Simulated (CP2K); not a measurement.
# A workflow on C4H8OS (ethyl thioacetate)

Aim: a structure relaxation (singlet C4H8OS, PM3), then energy and forces (triplet C4H8OS, PM3), then a geometry optimisation (triplet C4H8OS, PM3) of C4H8OS. 

The calculation is run with CP2K 2026.2.

5 further runs of the same task are left out: 1 that didn't finish, 4 set aside as unsound or not needed.

**The experiment to reproduce.**

CRC Handbook of Chemistry and Physics quotes, for the gas at 298.15 K: heat of formation -54.5 kcal/mol.

The results are compared with them further down.

## 1. Starting point

C4H8OS: 14 atoms, total charge 0, spin state singlet. As SMILES, `CCSC(C)=O`. The coordinates come from a GFN2-xTB relaxation. This is one conformer, not always the lowest. The run starts from this shape.

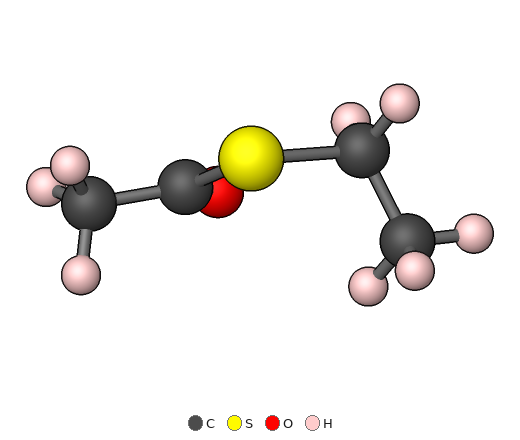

The structure, seen from a chosen angle (carbon dark grey, sulfur yellow, oxygen red, hydrogen pink).

## 2. A structure relaxation at PM3 (run 1)

Contents of qs.inp:

```
&GLOBAL
  PROJECT qs
  RUN_TYPE GEO_OPT
  PRINT_LEVEL LOW
&END GLOBAL

&FORCE_EVAL
  METHOD QUICKSTEP
  &DFT
    &QS
      METHOD PM3
      EPS_DEFAULT 1.0E-10
      &SE
        &COULOMB
          CUTOFF [angstrom] 50
          RC_RANGE [angstrom] 0
        &END COULOMB
        &EXCHANGE
          CUTOFF [angstrom] 50
          RC_RANGE [angstrom] 0
        &END EXCHANGE
      &END SE
    &END QS
    &POISSON
      PERIODIC NONE
      POISSON_SOLVER ANALYTIC
    &END POISSON
    &SCF
      SCF_GUESS ATOMIC
      EPS_SCF 1.0E-07
      MAX_SCF 100
      ADDED_MOS 2
      &DIAGONALIZATION
        ALGORITHM STANDARD
      &END DIAGONALIZATION
      &MIXING
        METHOD DIRECT_P_MIXING
        ALPHA 0.4
      &END MIXING
    &END SCF
    &PRINT
      &MOMENTS
        PERIODIC F
        REFERENCE COM
        MAX_MOMENT 1
      &END MOMENTS
      &MULLIKEN OFF
      &END MULLIKEN
      &HIRSHFELD OFF
      &END HIRSHFELD
    &END PRINT
  &END DFT
  &SUBSYS
    &CELL
      ABC 14.9 15.2 12.5
      PERIODIC NONE
    &END CELL
    &COORD
      SCALED T
      C    0.38847584   0.39302039   0.46921680
      C    0.47443087   0.38401184   0.53310720
      S    0.50966577   0.48914539   0.58963760
      C    0.57049799   0.53314605   0.47971280
      C    0.60394899   0.62429342   0.50124480
      O    0.58094564   0.49177961   0.39894960
      H    0.39864765   0.43737237   0.40204320
      H    0.33458188   0.41855658   0.51901600
      H    0.36862617   0.32905461   0.43821680
      H    0.52980403   0.36201382   0.48276320
      H    0.46630067   0.33989145   0.60105040
      H    0.61475772   0.63433421   0.58629440
      H    0.55334765   0.67094539   0.47393120
      H    0.66541812   0.63595855   0.45650640
    &END COORD
  &END SUBSYS
&END FORCE_EVAL

&MOTION
  &GEO_OPT
    OPTIMIZER BFGS
    MAX_ITER 100
    MAX_FORCE 4.5E-04
    RMS_FORCE 3.0E-04
  &END GEO_OPT
  &PRINT
    &TRAJECTORY
      &EACH
        GEO_OPT 1
      &END EACH
    &END TRAJECTORY
    &FORCES ON
      &EACH
        GEO_OPT 1
      &END EACH
    &END FORCES
    &RESTART OFF
    &END RESTART
    &RESTART_HISTORY OFF
    &END RESTART_HISTORY
  &END PRINT
&END MOTION
```

Run with:

```bash
OMP_NUM_THREADS=1 cp2k.psmp -i qs.inp -o qs.out
```

Standard output:

```text
CP2K| version string:                                       CP2K version 2026.2
[...]
 GLOBAL| Method name                                                        CP2K
[...]
 GLOBAL| Run type                                                        GEO_OPT
[...]
                             - Atoms:                                         14
[...]
                             - Spherical basis functions:                     32
[...]
 Number of electrons:                                                         36
[...]
     1 P_Mix/Diag. 0.40E+00    0.0     0.81076390       -30.2651536326 -3.03E+01
[...]
  *** SCF run converged in    25 steps ***
[...]
 ENERGY| Total FORCE_EVAL ( QS ) energy [hartree]            -39.591356062128753
[...]
 OPT| Step number                                                              0
[...]
 OPT| Total energy [hartree]                                      -39.5913560621
[...]
 OPT| Step number                                                             22
[...]
 OPT| Total energy [hartree]                                      -39.5984644195
[...]
    10 DIIS/Diag.  0.55E-07    0.0     0.00000009       -39.5984647475 -3.55E-13
  *** SCF run converged in    10 steps ***
  Core-core repulsion energy [eV]:                           2962.61091053723112
  Core Hamiltonian energy [eV]:                             -1651.92304996658527
  Two-electron integral energy [eV]:                        -4776.43376988997261
  Electronic energy [eV]:                                   -4040.13993491157134
  Total energy [eV]:                                        -1077.52902437434045
  Atomic reference energy [eV]:                              1075.48109655906137
  Heat of formation [kcal/mol]:                               -47.22634108225220
[...]
 ENERGY| Total FORCE_EVAL ( QS ) energy [hartree]            -39.598464747492848
[...]
```

Wall time 0.82 s (1 thread of Arm Neoverse V2, shared host).

Steps, from the record of the run:

```csv
step,energy from the first frame kept (eV),largest force (eV/Å)
1,0.0000,1.1929
2,-0.0597,0.4660
3,-0.0758,0.2170
4,-0.0983,0.2317
5,-0.1056,0.1825
6,-0.1102,0.1696
7,-0.1125,0.1390
8,-0.1142,0.1060
9,-0.1155,0.0708
10,-0.1160,0.0839
11,-0.1165,0.0562
12,-0.1168,0.0433
13,-0.1170,0.0377
14,-0.1173,0.0552
15,-0.1177,0.0744
16,-0.1182,0.0878
17,-0.1189,0.0901
18,-0.1196,0.0691
19,-0.1200,0.0347
20,-0.1201,0.0202
21,-0.1201,0.0108
22,-0.1201,0.0079
23,-0.1201,0.0062
24,-0.1201,0.0062
```

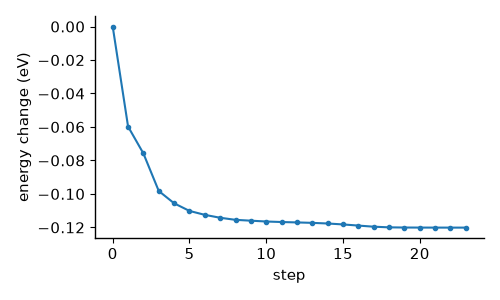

Energy along the run.

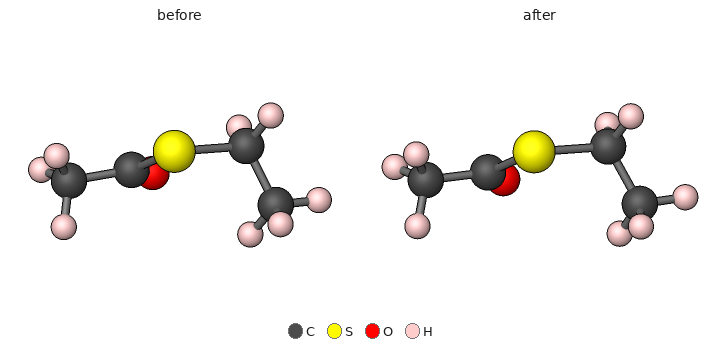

Before and after, at one scale.

After the run. Bond lengths: C1–C2 1.508 Å, C2–S3 1.823 Å, S3–C4 1.813 Å, C4–C5 1.506 Å, C4–O6 1.213 Å, C1–H7 1.098 Å, C1–H8 1.098 Å, C1–H9 1.099 Å, C2–H10 1.106 Å, C2–H11 1.107 Å, C5–H12 1.099 Å, C5–H13 1.099 Å, C5–H14 1.098 Å. Some angles: C1–C2–S3 114.2°, C2–S3–C4 106.3°, S3–C4–C5 110.8°, S3–C4–O6 126.6°, C5–C4–O6 122.7°, C1–C2–H10 110.2°, C1–C2–H11 110.5°, S3–C2–H10 110.2°, S3–C2–H11 104.8°, C2–C1–H7 112.0°.

## 3. The triplet: energy and gradient at PM3 (run 2)

Contents of qs.inp:

```
&GLOBAL
  PROJECT_NAME qs
  RUN_TYPE ENERGY_FORCE
  PRINT_LEVEL MEDIUM
&END GLOBAL

&FORCE_EVAL
  METHOD QUICKSTEP
  &DFT
    MULTIPLICITY 3
    UKS T
    # Quickstep
    &QS
      METHOD PM3
      EPS_DEFAULT 1.0E-10
      &SE
        &COULOMB
          CUTOFF [angstrom] 50
          RC_RANGE [angstrom] 0
        &END COULOMB
        &EXCHANGE
          CUTOFF [angstrom] 50
          RC_RANGE [angstrom] 0
        &END EXCHANGE
      &END SE
    &END QS
    # isolated system
    &POISSON
      PERIODIC NONE
      POISSON_SOLVER ANALYTIC
    &END POISSON
    &SCF
      SCF_GUESS ATOMIC
      EPS_SCF 1.0E-07
      MAX_SCF 80
      ADDED_MOS 4
      &DIAGONALIZATION
        ALGORITHM STANDARD
      &END DIAGONALIZATION
      &MIXING
        METHOD DIRECT_P_MIXING
        ALPHA 0.4
      &END MIXING
    &END SCF
    &PRINT
      &MOMENTS
        PERIODIC F
        REFERENCE COM
        MAX_MOMENT 1
      &END MOMENTS
      &MO ON
        ENERGIES T
        OCCUPATION_NUMBERS T
        NDIGITS 6
        &EACH
          QS_SCF 0
        &END EACH
        ADD_LAST NUMERIC
      &END MO
      &HIRSHFELD OFF
      &END HIRSHFELD
    &END PRINT
  &END DFT
  &SUBSYS
    # box in angstrom
    &CELL
      ABC 15.1 15.4 12.8
      PERIODIC NONE
    &END CELL
    &COORD
      SCALED T
      C    0.38516864   0.38898971   0.47583137
      C    0.47044566   0.38391062   0.53680574
      S    0.51032825   0.48831750   0.58471145
      C    0.57049175   0.53775231   0.47749121
      C    0.60383427   0.62643354   0.50762973
      O    0.58379063   0.50609484   0.39217168
      H    0.39331142   0.42490620   0.40234254
      H    0.33232262   0.42101315   0.52043824
      H    0.36157606   0.32363581   0.45559926
      H    0.52228149   0.35163951   0.48976371
      H    0.46153818   0.34383321   0.60782832
      H    0.61224023   0.63261244   0.59256496
      H    0.55640891   0.67636419   0.48251309
      H    0.66767738   0.64125763   0.47058801
    &END COORD
  &END SUBSYS
  &PRINT
    &FORCES ON
    &END FORCES
  &END PRINT
&END FORCE_EVAL
```

Run with:

```bash
OMP_NUM_THREADS=1 cp2k.psmp qs.inp > qs.out
```

Standard output:

```text
CP2K| version string:                                       CP2K version 2026.2
 CP2K| Input file name                                                    qs.inp

[... 174 lines left out ...]
  Step     Update method      Time    Convergence         Total energy    Change
[... 92 lines left out ...]
  Heat of formation [kcal/mol]:                                18.74906813573819
[... 5 lines left out ...]
 *  \___/     SCF run NOT converged. To continue the calculation regardless,   *
 *    |             please set the keyword IGNORE_CONVERGENCE_FAILURE.         *
[... 12 lines left out ...]
Program received signal SIGABRT: Process abort signal.

Backtrace for this error:
#0  0x4b740c9ef957 in ???
#1  0x4b742d2a4cac in __pthread_kill_implementation
#2  0x4b742d24bfb7 in raise
#3  0x4b742d235d37 in abort
#4  0x4b740d0c2d83 in ???
#5  0x4b740d0c4297 in ???
#6  0x4b740df999ab in ???
#7  0x4b740dfa3c7b in ???
#8  0x4b740de1555b in ???
#9  0x4b740cca4d13 in ???
#10  0x4b740ca9a0cf in ???
#11  0x4b740d37745f in ???
#12  0x4b740d379d0b in ???
#13  0x4b740ca90db3 in ???
#14  0x4b740ca8ef13 in ???
#15  0x4b742d236573 in __libc_start_call_main
#16  0x4b742d236657 in __libc_start_main_impl
#17  0x4b740ca8f06f in ???
#18  0xffffffffffffffff in ???
```

Wall time 0.38 s (1 thread of Arm Neoverse V2, shared host).

No converged result was reached.

## 4. The triplet: a geometry optimisation at PM3 (run 3)

Contents of run.inp:

```
&FORCE_EVAL
  METHOD QS
  &DFT
    CHARGE 0
    MULTIPLICITY 3
    UKS T
    ! Quickstep
    &QS
      METHOD PM3
      EPS_DEFAULT 1.0E-10
      &SE
        &COULOMB
          CUTOFF [angstrom] 50
          RC_RANGE [angstrom] 0
        &END
        &EXCHANGE
          CUTOFF [angstrom] 50
          RC_RANGE [angstrom] 0
        &END
      &END
    &END
    ! isolated system
    &POISSON
      PERIODIC NONE
      POISSON_SOLVER ANALYTIC
    &END
    &SCF
      SCF_GUESS ATOMIC
      EPS_SCF 1.0E-07
      MAX_SCF 80
      ADDED_MOS 4
      &DIAGONALIZATION
        ALGORITHM STANDARD
      &END
      &MIXING
        METHOD DIRECT_P_MIXING
        ALPHA 0.4
      &END
    &END
    ! extra output
    &PRINT
      &MOMENTS
        PERIODIC F
        REFERENCE COM
        MAX_MOMENT 1
      &END
      &MULLIKEN OFF
      &END
      &HIRSHFELD OFF
      &END
    &END
  &END
  &SUBSYS
    &CELL
      ABC [angstrom] 15.1 15.4 12.8
      PERIODIC NONE
    &END
    &COORD
      SCALED T
      C    0.38516864   0.38898971   0.47583137
      C    0.47044566   0.38391062   0.53680574
      S    0.51032825   0.48831750   0.58471145
      C    0.57049175   0.53775231   0.47749121
      C    0.60383427   0.62643354   0.50762973
      O    0.58379063   0.50609484   0.39217168
      H    0.39331142   0.42490620   0.40234254
      H    0.33232262   0.42101315   0.52043824
      H    0.36157606   0.32363581   0.45559926
      H    0.52228149   0.35163951   0.48976371
      H    0.46153818   0.34383321   0.60782832
      H    0.61224023   0.63261244   0.59256496
      H    0.55640891   0.67636419   0.48251309
      H    0.66767738   0.64125763   0.47058801
    &END
  &END
&END

&MOTION
  &GEO_OPT
    OPTIMIZER BFGS
    MAX_ITER 100
    MAX_FORCE 4.5E-04
    RMS_FORCE 3.0E-04
  &END
  ! extra output
  &PRINT
    &TRAJECTORY
      &EACH
        GEO_OPT 1
      &END
    &END
    &FORCES ON
      &EACH
        GEO_OPT 1
      &END
    &END
    &RESTART OFF
    &END
    &RESTART_HISTORY OFF
    &END
  &END
&END

&GLOBAL
  PROJECT_NAME run
  RUN_TYPE GEO_OPT
  PRINT_LEVEL LOW
&END
```

Run with:

```bash
OMP_NUM_THREADS=1 cp2k.psmp -i run.inp -o run.out
```

Standard output:

```text
CP2K| version string:                                       CP2K version 2026.2
 CP2K| Input file name                                                   run.inp

[... 87 lines left out ...]
  Step     Update method      Time    Convergence         Total energy    Change
[... 92 lines left out ...]
  Heat of formation [kcal/mol]:                                18.74906813573819
[... 5 lines left out ...]
 *  \___/     SCF run NOT converged. To continue the calculation regardless,   *
 *    |             please set the keyword IGNORE_CONVERGENCE_FAILURE.         *
[... 15 lines left out ...]
Program received signal SIGABRT: Process abort signal.

Backtrace for this error:
#0  0x5679d913f957 in ???
#1  0x5679f99f4cac in __pthread_kill_implementation
#2  0x5679f999bfb7 in raise
#3  0x5679f9985d37 in abort
#4  0x5679d9812d83 in ???
#5  0x5679d9814297 in ???
#6  0x5679da6e99ab in ???
#7  0x5679da6f3c7b in ???
#8  0x5679da56555b in ???
#9  0x5679d93f4d13 in ???
#10  0x5679d91ea0cf in ???
#11  0x5679dacbf98b in ???
#12  0x5679db9814c3 in ???
#13  0x5679dacbed83 in ???
#14  0x5679d9ac6f57 in ???
#15  0x5679d9ac9d0b in ???
#16  0x5679d91e0db3 in ???
#17  0x5679d91def13 in ???
#18  0x5679f9986573 in __libc_start_call_main
#19  0x5679f9986657 in __libc_start_main_impl
#20  0x5679d91df06f in ???
#21  0xffffffffffffffff in ???
```

Wall time 0.36 s (1 thread of Arm Neoverse V2, shared host).

The run stopped without converging.

## 5. Summary of results

```
                           quantity                      value
run 1, PM3: total energy at the end               -39.59846 Eh
          run 1, PM3: dipole moment                     0.63 D
      run 1, PM3: heat of formation             -47.2 kcal/mol
                     triplet, run 2  no result (not converged)
                     triplet, run 3  no result (not converged)
```

In words: The optimisation (run 1, PM3) took 23 steps. The measured heat of formation at 298 K is -54.5 kcal/mol (CRC Handbook of Chemistry and Physics); the method is off by +7.3 kcal/mol. 2 of the 3 runs did not end normally.
